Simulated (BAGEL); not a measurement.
# HF/6-31G(d) (density fitting with cc-pvqz-jkfit, spherical functions) run of CH4S (methanethiol)

Aim: the vertical ionisation energy of CH4S (methanethiol) at HF/6-31G* (density fitting with cc-pvqz-jkfit, spherical functions), from 2 runs. 

The results are computed with BAGEL 1.2.2.

3 further runs of the same task are left out: 2 that didn't finish, 1 set aside as unsound or not needed.

**Measured values to compare with.**

NIST CCCBDB quotes, for the gas: vertical ionisation energy 9.44 eV; dipole moment 1.52 D.

The results are compared with them further down.

## (1) The system as given

The species is CH4S (6 atoms), meant as a singlet with charge 0. As SMILES, `CS`. The shape is that of a PBE0-D4/def2-TZVP optimisation.

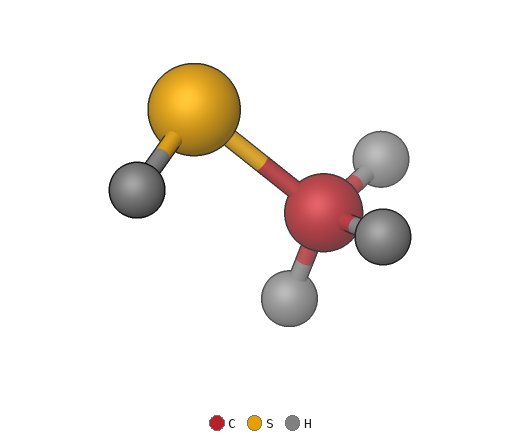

Viewed from a chosen angle; carbon red, sulfur amber, hydrogen grey.

## (2) A single-point energy at HF/6-31G(d) (density fitting with cc-pvqz-jkfit, spherical functions)

hf.json

```json
{ "bagel": [

{
  "title": "molecule",
  "basis": "6-31gs.json",
  "df_basis": "cc-pvqz-jkfit",
  "angstrom": "true",
  "geometry": [
    { "atom": "C", "xyz": [   -0.144730,   -0.282510,   -0.375110 ] },
    { "atom": "S", "xyz": [    0.565000,    0.041950,    1.253720 ] },
    { "atom": "H", "xyz": [   -1.183620,    0.040360,   -0.430010 ] },
    { "atom": "H", "xyz": [   -0.109440,   -1.363350,   -0.511920 ] },
    { "atom": "H", "xyz": [    0.439040,    0.186520,   -1.166170 ] },
    { "atom": "H", "xyz": [    0.433740,    1.377050,    1.229490 ] }
  ]
},
{ "title": "hf", "charge": 0 },
{ "title": "print", "file": "orbitals.molden", "orbitals": "true" }

]}
```

The basis set 6-31G* is read from a file made from the Basis Set Exchange's data (not shown).

Started as:

```
$ BAGEL_NUM_THREADS=1 BAGEL hf.json > hf.out
```

The program printed:

```text
* using 1 threads per process

  ===============================================================
  ===============================================================

  *** Geometry ***

  { "atom" : "C", "xyz" : [     -0.273500,     -0.533867,     -0.708855 ] },
  { "atom" : "S", "xyz" : [      1.067695,      0.079274,      2.369187 ] },
  { "atom" : "H", "xyz" : [     -2.236718,      0.076269,     -0.812601 ] },
  { "atom" : "H", "xyz" : [     -0.206812,     -2.576358,     -0.967389 ] },
  { "atom" : "H", "xyz" : [      0.829665,      0.352472,     -2.203742 ] },
  { "atom" : "H", "xyz" : [      0.819650,      2.602247,      2.323399 ] },

  Number of auxiliary basis functions:      458

  Since a DF basis is specified, we compute 2- and 3-index integrals:
    o Being stored without compression. Storage requirement is 0.006 GB

  Number of basis functions:       40
  Number of electrons      :       26

    * METHOD: MOLECULE                             0.13

  *** RHF ***

  === Nuclear Repulsion ===
    56.5351497599

      * DIIS with orbital gradients will be used.

  === RHF iteration (6-31gs.json) ===
      0       -437.65934165          0.01580481           0.01
      1       -437.69446152          0.00452625           0.01
      2       -437.69759300          0.00186465           0.01
      3       -437.69810872          0.00023775           0.01
      4       -437.69812247          0.00005735           0.01
      5       -437.69812359          0.00001306           0.01
      6       -437.69812365          0.00000318           0.01
      7       -437.69812365          0.00000083           0.01
      8       -437.69812365          0.00000018           0.01
      9       -437.69812365          0.00000006           0.01
     10       -437.69812365          0.00000002           0.01
     11       -437.69812365          0.00000000           0.01
    * SCF iteration converged.

    * Permanent dipole moment:
           (    0.283870,    -0.240213,     0.578016) a.u.

    * METHOD: HF                                   0.19

    * METHOD: PRINT                                0.00

  ===============================================================
```

It took 0.48 s on 1 thread of Arm Neoverse V2, shared host; peak memory 0.081 GiB.

## (3) The doublet cation, same level

input.json

```json
{ "bagel" : [

{
  "title" : "molecule",
  "basis" : "6-31gs.json",
  "df_basis" : "cc-pvqz-jkfit",
  "angstrom" : true,
  "geometry" : [
    { "atom" : "C", "xyz" : [      -0.144730,      -0.282510,      -0.375110 ] },
    { "atom" : "S", "xyz" : [       0.565000,       0.041950,       1.253720 ] },
    { "atom" : "H", "xyz" : [      -1.183620,       0.040360,      -0.430010 ] },
    { "atom" : "H", "xyz" : [      -0.109440,      -1.363350,      -0.511920 ] },
    { "atom" : "H", "xyz" : [       0.439040,       0.186520,      -1.166170 ] },
    { "atom" : "H", "xyz" : [       0.433740,       1.377050,       1.229490 ] }
  ]
},

{ "title" : "uhf", "charge" : 1, "nopen" : 1 },

{ "title" : "print", "file" : "orbitals.molden", "orbitals" : true }

]}
```

The basis set 6-31G* is read from a file made from the Basis Set Exchange's data (not shown).

Started as:

```
$ BAGEL_NUM_THREADS=1 BAGEL input.json > input.out
```

The program printed:

```text
* using 1 threads per process

  ===============================================================
  ===============================================================

  *** Geometry ***

  { "atom" : "C", "xyz" : [     -0.273500,     -0.533867,     -0.708855 ] },
  { "atom" : "S", "xyz" : [      1.067695,      0.079274,      2.369187 ] },
  { "atom" : "H", "xyz" : [     -2.236718,      0.076269,     -0.812601 ] },
  { "atom" : "H", "xyz" : [     -0.206812,     -2.576358,     -0.967389 ] },
  { "atom" : "H", "xyz" : [      0.829665,      0.352472,     -2.203742 ] },
  { "atom" : "H", "xyz" : [      0.819650,      2.602247,      2.323399 ] },

  Number of auxiliary basis functions:      458

  Since a DF basis is specified, we compute 2- and 3-index integrals:
    o Being stored without compression. Storage requirement is 0.006 GB

  Number of basis functions:       40
  Number of electrons      :       26

    * METHOD: MOLECULE                             0.13

  *** Open-shell HF ***

  === Nuclear Repulsion ===
    56.5351497599

      * DIIS with orbital gradients will be used.

  === UHF iteration (6-31gs.json) ===
      0       -437.31743103          0.03487514           0.03
      1       -437.38119783          0.01054874           0.03
      2       -437.38820922          0.00414493           0.03
      3       -437.38952769          0.00169411           0.03
      4       -437.38996097          0.00047840           0.03
      5       -437.39001649          0.00016716           0.03
      6       -437.39002766          0.00002295           0.03
      7       -437.39002903          0.00000746           0.03
      8       -437.39002968          0.00000261           0.03
      9       -437.39002990          0.00000137           0.03
     10       -437.39003002          0.00000056           0.02
     11       -437.39003004          0.00000018           0.03
     12       -437.39003004          0.00000010           0.03
     13       -437.39003004          0.00000005           0.03
     14       -437.39003004          0.00000002           0.03
     15       -437.39003004          0.00000001           0.03
    * SCF iteration converged.

    * S^2 (UHF) is 0.7624

    * Permanent dipole moment:
           (    0.083862,    -0.444470,     0.096599) a.u.

    * METHOD: UHF                                  0.48

    * METHOD: PRINT                                0.00

  ===============================================================
```

Run time: 0.78 s. Hardware: 1 thread of Arm Neoverse V2, shared host; peak memory 0.11 GiB.

## (4) Results

At HF/6-31G* (density fitting with cc-pvqz-jkfit, spherical functions):

```
                                          quantity          value
                        singlet CH4S: total energy  -437.69812 Eh
                       singlet CH4S: dipole moment         1.75 D
                         singlet CH4S: HOMO energy       -9.68 eV
                         singlet CH4S: LUMO energy        4.79 eV
                       singlet CH4S: HOMO–LUMO gap       14.47 eV
                      doublet cation: total energy  -437.39003 Eh
                              doublet cation: ⟨S²⟩          0.762
vertical ionisation energy (to the doublet cation)       8.384 eV
```

**Reading.** The vertical ionisation energy comes to 8.38 eV (809 kJ/mol). −ε(HOMO) before ionisation, 9.68 eV, is 1.30 eV above this ionisation energy. The measured vertical value is 9.44 eV (NIST CCCBDB): this level is 1.06 eV (11 %) too low. At HF/6-31G*: Experiment gives 1.52 D for the dipole moment (NIST CCCBDB), so the computed value is 0.23 D (15 %) too high.
